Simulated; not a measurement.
# Electron–phonon scattering in LaPt2 (Fd-3m)

Aim: how strongly do electrons couple to phonons in LaPt2 (Fd-3m), and what resistivity does that give?

Calculated with an electronic-structure code; DFT PBEsol, scalar-relativistic, plane waves, PAW.

### Step 1. The structure

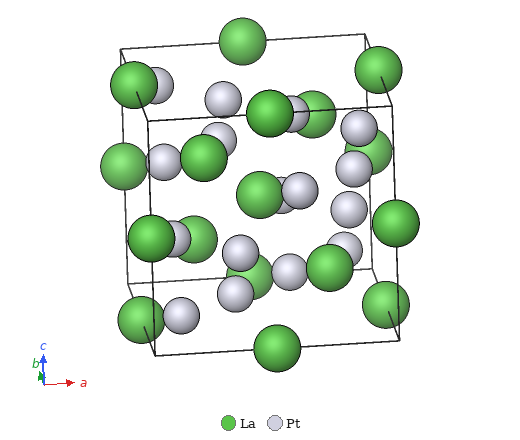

The cell as given, slightly off an axis (lanthanum green, platinum light grey). This picture shows the conventional cell, with its axes. Some periodic images of atoms are drawn too.

### Step 2. Relaxation

Lattice constant and positions set the bands and the force constants, so the cell is relaxed first.

File input.yaml:

```yaml
crystal:
  lattice:
    - [0.0, 3.887, 3.887]
    - [3.887, 0.0, 3.887]
    - [3.887, 3.887, 0.0]
  atoms:
    - { symbol: La, position: [0.0, 0.0, 0.0] }
    - { symbol: La, position: [0.25, 0.25, 0.25] }
    - { symbol: Pt, position: [0.625, 0.625, 0.625] }
    - { symbol: Pt, position: [0.125, 0.625, 0.625] }
    - { symbol: Pt, position: [0.625, 0.625, 0.125] }
    - { symbol: Pt, position: [0.625, 0.125, 0.625] }
kpoints:
  mp_grid: { grid: [6, 6, 6] }
hamiltonian:
  xc: pbesol
scf:
  occupations: { method: gaussian, width: 0.1 }
output:
  forces: true
  stress: true
  eigenvalues: true
relax:
  adjacent_minimum: "off"
  f_tol: 0.005
  max_steps: 80
  cell: { stress_tol: 0.05 }
```

Command:

```bash
$ dft run input.yaml --threads 16 --pin off --max-ram 61440MiB --backend cuda --events-out ev --progress --plain --runs-dir out
```

Numbers of over 12 decimals in the logs are rounded to 6 here.

The log of the run:

```text
Engine: dft, aarch64-unknown-linux-gnu
Pseudopotentials: kind: paw
Pseudopotential: La, paw, valence charge 11, recommended cutoff 420 eV (normal), La.paw
Pseudopotential: Pt, paw, valence charge 18, recommended cutoff 420 eV (normal), Pt.paw
Functional definition: PBEsol
  exchange = pbesol_x
  correlation = pbesol_c
[...]
Crystal: 6 atoms, lattice volume = 117.456 Å³
Basis set: ecut = 420 eV, 2277 PW (Γ), exchange–correlation on 80×80×80 points (8 copies of the dense FFT grid, shifted against one another)
Bands: 57, of which v1, the nominal top of the filled ones, is band 47 counted from 1 (46 counted from 0)
Symmetry: 48 space group operations
Space group: Fd-3m (ITA 227), of the structure as read, at distance tolerance 4.9e-5 Å
k-points: 16 of 216
Non-local potential: La, projectors of the file, l = 0: 3, l = 1: 2, l = 2: 2, l = 3: 3
Non-local potential: Pt, projectors of the file, l = 0: 3, l = 1: 2, l = 2: 2, l = 3: 1
PAW form: soft (Blöchl's): semilocal exchange-correlation on the pseudo side does not see the compensation charge
PAW frozen core: La, regenerated for the run's functional, and the local potential with it (the file was generated under x = pbe(κ = 0.804, μ = 0.219515), c = pbe(β = 0.066725))
PAW frozen core: Pt, regenerated for the run's functional, and the local potential with it (the file was generated under x = pbe(κ = 0.804, μ = 0.219515), c = pbe(β = 0.066725))
PAW one-centre angular grid: La, 590 points (default); XC on 64 Gauss nodes
PAW one-centre angular grid: Pt, 590 points (default); XC on 64 Gauss nodes
Initial density: superposition of atomic densities (neutral atoms: chi_scale 0, normalization atom), corrected by the library's trained network
Initial wavefunctions: pseudopotential atomic-orbital guess
[...]
Functional: x = pbesol(κ = 0.804, μ = 0.123457), c = pbesol(β = 0.046)
SCF iter   1: F=—  HF=-61864.271953 eV  |F-HF|=—  |Δ(HF+E_count)|=         —  Δρ=6.73e-3  dr2=6.11e-2  ethr=1.77e-3  ⟨swp⟩=6.9  Hψ=3797  notcnv=0
preconditioner: auto → Kerker (q_TF=auto, 2.629 Å⁻¹)  [metal: Δε(μ)=0.061 eV  Ē_g=7.713 eV  σ=0.100 eV  W_gap=0.33  n_scr=26 (ndim 8)  ℏωp=26.1 eV  f_vac=0.000  D(μ)=2.77/eV (n_scr^D=14)]
SCF iter   2: F=—  HF=-61864.257993 eV  |F-HF|=—  |Δ(HF+E_count)|=   1.40e-2  Δρ=2.19e-3  dr2=4.38e-3  ethr=6.50e-5  ⟨swp⟩=2.0  Hψ=1664  notcnv=0  defer=1
[...]
SCF iter   6: F=-61864.257526 eV  HF=-61864.257526 eV  |F-HF|=4.09e-9  |Δ(HF+E_count)|=   2.26e-7  Δρ=5.09e-6  dr2=2.63e-8  ethr=1.06e-10  ⟨swp⟩=12.1  Hψ=4823  notcnv=0
SCF 1 converged in 6 iterations: F = -61864.257526 eV  dr2 = 2.63e-8
  greatest PAW one-centre occupation: 1.000 electrons in one spin orbital (limit 2), on the Pt atom at site 5 (counted from 0), in its partial waves of l = 0
relax step   1: F+E_penalty+E_count = -61864.25752576 eV  Δ(F+E_penalty+E_count) = +0.000e0 eV  max|allowed force component| = 1.301e-18 eV/Å  Δτ_max = 0.0000 Å  P = -1.737 GPa  Ω = 117.456 Å³  (6 SCF iters, dr2 threshold 1.00e-7 eV, accepted)
[...]
Crystal: 6 atoms, lattice volume = 113.811 Å³
Basis set: ecut = 420 eV, 2229 PW (Γ), exchange–correlation on 80×80×80 points (8 copies of the dense FFT grid, shifted against one another)
[...]
iter 1 solved again at ethr=2.72e-4 eV; its pass at ethr=3.10e-3 eV (dr2=2.55e-1 eV) is discarded
SCF iter   1: F=—  HF=-61864.278611 eV  |F-HF|=—  |Δ(HF+E_count)|=         —  Δρ=9.13e-3  dr2=2.59e-1  ethr=2.72e-4  ⟨swp⟩=1.4  Hψ=4893  notcnv=0
preconditioner: auto → Kerker (q_TF=auto, 2.643 Å⁻¹)  [metal: Δε(μ)=0.102 eV  Ē_g=7.773 eV  σ=0.100 eV  W_gap=0.45  n_scr=26 (ndim 8)  ℏωp=26.5 eV  f_vac=0.000  D(μ)=1.94/eV (n_scr^D=14)]
SCF iter   2: F=—  HF=-61864.242666 eV  |F-HF|=—  |Δ(HF+E_count)|=   3.59e-2  Δρ=2.50e-3  dr2=1.01e-2  ethr=2.72e-4  ⟨swp⟩=3.3  Hψ=1488  notcnv=0  defer=1
[...]
SCF iter   6: F=-61864.240100 eV  HF=-61864.240100 eV  |F-HF|=5.81e-9  |Δ(HF+E_count)|=   4.22e-7  Δρ=8.60e-6  dr2=6.79e-8  ethr=6.38e-10  ⟨swp⟩=11.1  Hψ=4786  notcnv=0
SCF 2 converged in 6 iterations: F = -61864.240100 eV  dr2 = 6.79e-8
relax step   2: F+E_penalty+E_count = -61864.24009989 eV  Δ(F+E_penalty+E_count) = +1.743e-2 eV  max|allowed force component| = 8.095e-18 eV/Å  Δτ_max = 0.0000 Å  P = +3.509 GPa  Ω = 113.811 Å³  energy of the carried Pulay correction = +8.054e-4 eV  (6 SCF iters, dr2 threshold 6.00e-7 eV, rejected (line search))
[...]
SCF 3 converged in 9 iterations: F = -61864.264835 eV  dr2 = 3.65e-12
relax step   3: F+E_penalty+E_count = -61864.26483487 eV  Δ(F+E_penalty+E_count) = -7.309e-3 eV  max|allowed force component| = 1.484e-17 eV/Å  Δτ_max = 0.0000 Å  P = -0.075 GPa  Ω = 116.223 Å³  energy of the carried Pulay correction = +2.695e-4 eV  (9 SCF iters, accepted)
[...]
relax step   4: F+E_penalty+E_count = -61864.26485923 eV  Δ(F+E_penalty+E_count) = -2.436e-5 eV  max|allowed force component| = 1.022e-17 eV/Å  Δτ_max = 0.0000 Å  P = -0.000 GPa  Ω = 116.170 Å³  energy of the carried Pulay correction = +2.813e-4 eV  (5 SCF iters, dr2 threshold 1.41e-8 eV, accepted)
[...]
SCF 5 converged in 5 iterations: F = -61864.264530 eV  dr2 = 5.31e-11
[...]
relax step   5: F+E_penalty+E_count = -61864.26453018 eV  Δ(F+E_penalty+E_count) = +3.290e-4 eV  max|allowed force component| = 9.830e-18 eV/Å  Δτ_max = 0.0000 Å  P = +0.003 GPa  Ω = 116.170 Å³  stress off target by 2.62e-3 GPa  SCF on the basis re-selected at this cell (its energy is not comparable with the rows above)  (5 SCF iters)
[...]
SCF converged after 5 iterations
Free energy (F): -61864.264530 eV
Harris-Foulkes:  -61864.264530 eV  (|F-HF|=3.64e-11)
Internal energy: -61864.250511 eV  (E = F + TS)
E sigma→0 (E₀):  -61864.257521 eV
Entropy (-TS):   -0.014019 eV (-2.337 meV/atom)
Fermi energy:    19.538507 eV
--- Per-component energies (eV) ---
  E_band       = -720.060243
  E_kinetic    = 2944.756408
  E_local      = -8681.195512  (includes V_loc(G=0)·N_el)
  E_nonlocal   = 1003.855658
  E_hartree    = 3411.114353
  E_xc         = -1324.027083
  E_vxc        = -1511.985298  (∫ρ·V_xc dr)
  E_paw        = -47924.266605  (= ΣΔE_a)
  E_vpaw       = -1297.721609  (= ΣTr[D̂ρ^β])
  E_aug_tail   = 0.000712  (compensation charges beyond the density's cutoff)
  E_ewald      = -11295.975384
  E_core_change = 1.486944  (= ΣΔE_core)
  E_smearing   = -0.014019  (= −TS)
  E_closure    = -0.000000  (closes the sum)
  Σ components = -61864.264530   (vs F -61864.264530, Δ=0.00e0)
--- Forces (eV/Å), atoms counted from 1 ---
  atom   1  La     0.00000000     0.00000000    -0.00000000
  atom   2  La     0.00000000    -0.00000000     0.00000000
  atom   3  Pt     0.00000000    -0.00000000     0.00000000
  atom   4  Pt     0.00000000     0.00000000    -0.00000000
  atom   5  Pt     0.00000000     0.00000000    -0.00000000
  atom   6  Pt     0.00000000    -0.00000000    -0.00000000
  max |Σ_I F_I| component: 1.16e-18 eV/Å
--- Stress (GPa, compression-positive) ---
        0.002618       0.000000       0.000000
        0.000000       0.002618       0.000000
        0.000000       0.000000       0.002618
  P = ⅓ Tr σ = 0.0026 GPa (0.026 kbar)
--- Band table (eV; the first three rows and the last of 16) ---
  k-point 0: bands = [... 43 lower, 17.9087, 19.5437, 19.5437, 19.5437, 19.6295, 19.6943, 19.6943, 19.6943, ... 6 higher]
  k-point 1: bands = [... 43 lower, 18.1773, 18.4330, 19.0894, 19.0894, 19.2004, 19.6941, 20.2450, 20.2450, ... 6 higher]
  k-point 2: bands = [... 43 lower, 17.7726, 17.7726, 19.3152, 19.5779, 19.5779, 19.6938, 20.4855, 20.4855, ... 6 higher]
  k-point 15: bands = [... 43 lower, 17.1963, 17.8808, 17.8808, 19.6103, 19.6103, 20.6764, 20.6764, 21.0326, ... 6 higher]
--- Relaxed structure (4 steps of the walk, 3 accepted, 1 SCFs on fresh bases) ---
  F+E_penalty+E_count = -61864.26453018 eV   max|allowed force component| = 9.830e-18 eV/Å   (the final SCF, on the basis selected at the relaxed cell)
  cell:  # Å, volume = 116.1696 Å³
    - [0, 3.872763, 3.872763]
    - [3.872763, 0, 3.872763]
    - [3.872763, 3.872763, 0]
  atoms:
    - { symbol: La, position: [0, 0, 0] }
    - { symbol: La, position: [0.25, 0.25, 0.25] }
    - { symbol: Pt, position: [0.625000, 0.625000, 0.625000] }
    - { symbol: Pt, position: [0.125000, 0.625000, 0.625000] }
    - { symbol: Pt, position: [0.625000, 0.625000, 0.125000] }
    - { symbol: Pt, position: [0.625000, 0.125000, 0.625000] }
```

It took 2.7 s on 1 × NVIDIA GB200 with 16 threads of Arm Neoverse V2, shared host; peak memory 1.1 GiB; 11 s of CPU time.

The steps of the relaxation:

```tsv
step	energy less that of the first step (eV)	largest force component (eV/Å)	pressure (GPa)	volume (Å³)
1	0.0000	0.0000	-1.74	117.46
2	0.0174	0.0000	3.51	113.81
3	-0.0073	0.0000	-0.08	116.22
4	-0.0073	0.0000	0.00	116.17
5	-0.0070	0.0000	0.00	116.17
```

The log counts 1 steps on a newly chosen plane-wave basis, not all of them marked here; energy and pressure can jump at such steps. Relaxation step 2 was tried and not accepted.

Forces are held to the 48 operations that the run works with; a distortion that breaks them can't arise in this run.

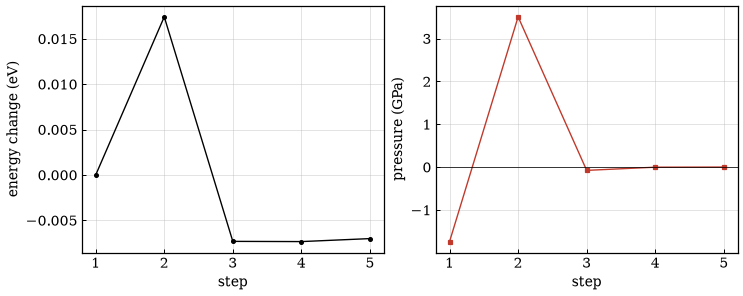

Energy and pressure along the relaxation.

```tsv
conventional cell, symmetrised	before	after	change
a (Å)	7.774	7.746	-0.4 %
b (Å)	7.774	7.746	-0.4 %
c (Å)	7.774	7.746	-0.4 %
volume (Å³/atom)	19.58	19.36	-1.1 %
```

Numbers from this step:

```yaml
pressure: 0.002618 GPa
volume_per_atom: 19.36 Å³/atom
metallic_on_mesh: yes
gap_on_the_k_mesh: 0 eV
```

The largest force is now zero by symmetry and the largest stress component 0.0026 GPa, small enough for phonons.

### Step 3. Coupling and resistivity: q 2×2×2, k 6×6×6, scattering 12×12×12

Phonons, couplings and the Boltzmann equation in one run.

File input.yaml:

```yaml
crystal:
  lattice:
    - [0.0, 3.87276251, 3.87276251]
    - [3.87276251, 0.0, 3.87276251]
    - [3.87276251, 3.87276251, 0.0]
  atoms:
    - { symbol: La, position: [0.0, 0.0, 0.0] }
    - { symbol: La, position: [0.25, 0.25, 0.25] }
    - { symbol: Pt, position: [0.625, 0.625, 0.625] }
    - { symbol: Pt, position: [0.125, 0.625, 0.625] }
    - { symbol: Pt, position: [0.625, 0.625, 0.125] }
    - { symbol: Pt, position: [0.625, 0.125, 0.625] }
kpoints:
  mp_grid: { grid: [6, 6, 6] }
hamiltonian:
  xc: pbesol
scf:
  occupations: { method: methfessel_paxton, width: 0.2 }
output:
  eigenvalues: true
phonons:
  method: dfpt
  qmesh: [2, 2, 2]
  temperatures: { t_max: 1000, t_step: 50 }
  qpath:
    path:
      - [[0.0, 0.0, 0.0], [0.5, 0.0, 0.5], [0.625, 0.25, 0.625]]
      - [[0.375, 0.375, 0.75], [0.0, 0.0, 0.0], [0.5, 0.5, 0.5], [0.5, 0.25, 0.75], [0.5, 0.0, 0.5]]
    npoints: 6
  electrical_resistivity:
    mesh: [12, 12, 12]
    temperatures: [20.0, 50.0, 80.0, 100.0, 150.0, 200.0, 273.0, 300.0, 400.0, 500.0, 600.0, 800.0]
  superconductivity: { mesh: [12, 12, 12] }
```

The log of the run:

```text
Warning: phonons: the dynamical matrix that this run interpolates holds no multipole term above the dipole-dipole one, and a site of this crystal is no centre of inversion, so its interpolated transverse optical and acoustic branches and sound speeds can stay off near Gamma, and the density of states and the thermodynamics with them. What a run solves at a wave vector of phonons.qpoints, Gamma apart, where the deck admits one, is free of this, and under fd what a larger phonons.supercell samples
[...]
Crystal: 6 atoms, lattice volume = 116.170 Å³
Basis set: ecut = 420 eV, 2229 PW (Γ), exchange–correlation on 80×80×80 points (8 copies of the dense FFT grid, shifted against one another)
Bands: 57, of which v1, the nominal top of the filled ones, is band 47 counted from 1 (46 counted from 0)
Symmetry: 48 space group operations
k-points: 16 of 216
[...]
SCF iter   1: F=—  HF=-61864.271953 eV  |F-HF|=—  |Δ(HF+E_count)|=         —  Δρ=7.02e-3  dr2=6.68e-2  ethr=1.77e-3  ⟨swp⟩=5.9  Hψ=3700  notcnv=0
[...]
SCF iter   2: F=—  HF=-61864.259082 eV  |F-HF|=—  |Δ(HF+E_count)|=   1.29e-2  S|Δr|=    0.00e0  Δρ=2.16e-3  dr2=4.33e-3  ethr=7.11e-5  ⟨swp⟩=2.0  Hψ=1656  notcnv=0
[...]
SCF iter  10: F=-61864.258734 eV  HF=-61864.258734 eV  |F-HF|=7.28e-12  |Δ(HF+E_count)|=  7.28e-12  S|Δr|=    0.00e0  Δρ=3.19e-8  dr2=2.78e-12  ethr=1.00e-12  ⟨swp⟩=5.0  Hψ=3875  notcnv=0
SCF 1 converged in 10 iterations: F = -61864.258734 eV  dr2 = 2.78e-12
[...]
SCF iter   1: F=—  HF=-61864.258566 eV  |F-HF|=—  |Δ(HF+E_count)|=         —  Δρ=1.65e-7  dr2=1.33e-11  ethr=1.40e-7  ⟨swp⟩=5.0  Hψ=7136  notcnv=0
eigensolver tolerance schedule: the retry pair's looser diagonalisation over-reported the residual by 9872241.49 of it (diagonalisation noise at an unbounded share of the residual, at the tolerance the schedule requests for it); recorded, not acted on — ethr = c·dr2/N_el stays at c = 1.0e-1
[...]
SCF iter   2: F=—  HF=-61864.258734 eV  |F-HF|=—  |Δ(HF+E_count)|=   1.68e-4  S|Δr|=    0.00e0  Δρ=6.75e-8  dr2=1.55e-12  ethr=1.00e-12  ⟨swp⟩=4.8  Hψ=4741  notcnv=0
[...]
SCF 2 converged in 3 iterations: F = -61864.258734 eV  dr2 = 1.41e-12
[...]
SCF 3 converged in 10 iterations: F = -61864.258734 eV  dr2 = 2.83e-12
[...]
SCF converged after 10 iterations
[...]
mean free path at 50 K (of a tensor a third of its trace): 114 nm by what each carries, 102 by the Fermi surface alone
  Hall coefficient in a weak field at 50 K (a third of the trace): 1.437e-9 m³/C (as a tensor it moves by 2.9 % between the two finest meshes); by each state's relaxation time: 1.437e-9 m³/C; by a constant relaxation time: 1.276e-9 m³/C
[...]
the resistivity times a path that all electrons share, by the Fermi surface of the deck's mesh alone (a third of the trace): 2.661e-15 Ω·m²
  not converged in the mesh (λ; λ_tr; the resistivity at 20 K by 90.69 %; the resistivity at 50 K by 67.36 %; the resistivity at 80 K by 44.66 %; the resistivity at 100 K by 36.67 %; the resistivity at 150 K by 29.06 %; the resistivity at 200 K by 24.61 %; the resistivity at 273 K by 22.20 %; the resistivity at 300 K by 21.53 %; the resistivity at 400 K by 20.98 %; the resistivity at 500 K by 19.75 %; the resistivity [...]
  vibrations of 8 cells: unjudged by the run; compare a larger repeat
  the changes of the potential over all sites missed a rigid shift's by 0.00 % (the site terms' by 0.01 %)
  at the force constants' own smearing the fine mesh and the k-points of their solves give squared frequencies that differ by 12.1 % of the larger at the most, at (0, 0, 0)
--- Superconductivity: potentials and phonons of a 2×2×2 supercell ---
           mesh         λ    ħω_log (meV)  μ* declared at (meV)
       12×12×12    0.1972          10.219               11.700
          6×6×6    0.1495          10.380               11.791
          3×3×3    0.5822          12.037               13.057
  λ by the species' shares of the modes' patterns: La 0.0766, Pt 0.1206
  with the Fermi level up to 25.8 meV (the hardest mode) off, states and modes as they are: density of states 0.8116 to 1.0281 /eV of one spin and cell, λ 0.1760 to 0.2182
  transition temperature on the deck's mesh (K), isotropic and anisotropic, restricted to the Fermi surface (FSR) and over the full bandwidth (FBW), and the last with the density of states resolved in a narrower window:
        μ*   McMillan   Allen–Dynes      iso. FSR      iso. FBW    aniso. FSR    aniso. FBW  narrow window
      0.08      0.001         0.001    none_found    none_found    none_found    none_found     none_found
      0.10      0.000         0.000    none_found    none_found    none_found    none_found     none_found
      0.12      0.000         0.000    none_found    none_found    none_found    none_found     none_found
      0.13      0.000         0.000    none_found    none_found    none_found    none_found     none_found
      0.14      0.000         0.000    none_found    none_found    none_found    none_found     none_found
      0.16      0.000         0.000    none_found    none_found    none_found    none_found     none_found
      0.20          -             -    none_found    none_found    none_found    none_found     none_found
  none_found: no transition down to 0.1 K
  isotope coefficients −∂ln Tc/∂ln M under μ* = 0.13, the force constants as they are, of the isotropic transitions restricted to the Fermi surface and over the full bandwidth: La - and -, Pt - and -
  not converged in the mesh (λ): between neighbouring meshes, the two finest first, λ moves by 24.16 % and 289.33 % and the anisotropic transition temperature over the full bandwidth at μ* = 0.13 by nothing (neither mesh has one) and (not known); converged means that the two finest part by at most 2.00 % and 5.00 %
  vibrations of 8 cells: unjudged by the run; compare a larger repeat
[...]
```

It took 46 s on 1 × NVIDIA GB200 with 16 threads; peak memory 4.3 GiB; 7.2 min of CPU time.

Reading the cycles: dr2 is the Hartree energy of the density residual (eV), the measure of convergence; HF is the Harris–Foulkes estimate of the energy, which meets the free energy F at convergence.

Numbers from this step:

```
zero-point energy                                                              : 0.1182 eV/cell
share of imaginary modes in the plain interpolation between solved wavevectors : 0
highest frequency, solved or plainly interpolated                              : 207.8 cm⁻¹
Debye temperature (second moment)                                              : 212 K
resistivity at 300 K                                                           : 28.15 μΩ cm
coupling constant λ                                                            : 0.1972
density of states at the Fermi level                                           : 0.9219 states/eV a spin and cell
log mean phonon energy ħω_log                                                  : 10.22 meV
transport coupling constant λ_tr                                               : 0.2043, 0.2043, 0.2043 (xx, yy, zz)
Drude plasma energy                                                            : 2.95, 2.95, 2.95 eV (xx, yy, zz)
resistivity times mean free path                                               : 26.61, 26.61, 26.61 × 10⁻¹⁶ Ω m² (xx, yy, zz)
second-moment phonon energy ħω₂                                                : 11.7 meV
```

The Eliashberg function α²F has structure finer than the step of the table below, so its rows give means over 1 meV, whole bins alone (the curve runs from 0.101 to 25.7 meV). Peaks (meV: height): α²F 7.8: 0.279, 9.2: 0.091, 11.6: 0.137, 17.0: 0.118, 18.4: 0.0576; α²F tr 7.8: 0.289, 9.2: 0.0955, 11.6: 0.137, 17.0: 0.145, 18.4: 0.0649.

Table of Eliashberg function α²F by phonon energy; means over each step:

```tsv
phonon energy (meV)	α²F	α²F tr
1	2.9e-5	9.6e-6
2	4.3e-4	2.6e-4
3	0.00118	0.00132
4	0.00309	0.00349
5	0.00729	0.00734
6	0.0273	0.0308
7	0.0596	0.0655
8	0.182	0.193
9	0.0747	0.0793
10	0.0502	0.0502
11	0.0933	0.0997
12	0.100	0.0952
13	0.0798	0.0740
14	0.0524	0.0489
15	0.0577	0.0556
16	0.0675	0.0665
17	0.0684	0.0809
18	0.0324	0.0356
19	0.0427	0.0450
20	0.0100	0.00982
21	0.0244	0.0259
22	0.0180	0.0182
23	0.00905	0.00728
24	0.0123	0.0119
25	0.00430	0.00476
```

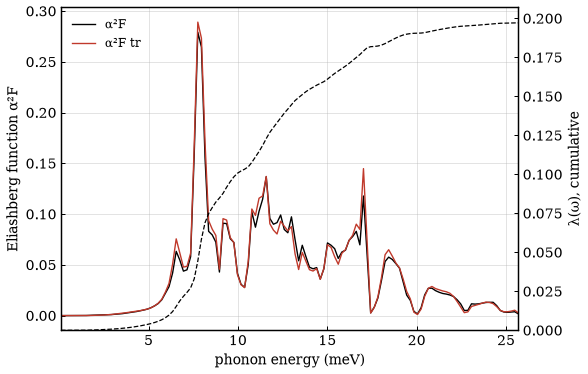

Eliashberg function α²F against phonon energy. The dashed line is the running λ.

By its own test the run is not converged in the mesh. λ = 0.197 and 28.1 μΩ cm at 300 K. The run's own test puts 22 % between its two finest meshes on the component of the resistivity at 300 K that moves most, so it is not converged. By the run's own test λ moves by 24 % between its two finest scattering meshes.

(Part 1 of 2 ends here.)

[Logs are printed without paths, hosts, clocks, repeated set-up lines and the standing remarks that a program may print on its own settings, such as how far it seeks lower states.]

[Hosts, paths, dates, database ids (printed as entryN), source tags and the programs' standing remarks are cut or masked in the printed files.]
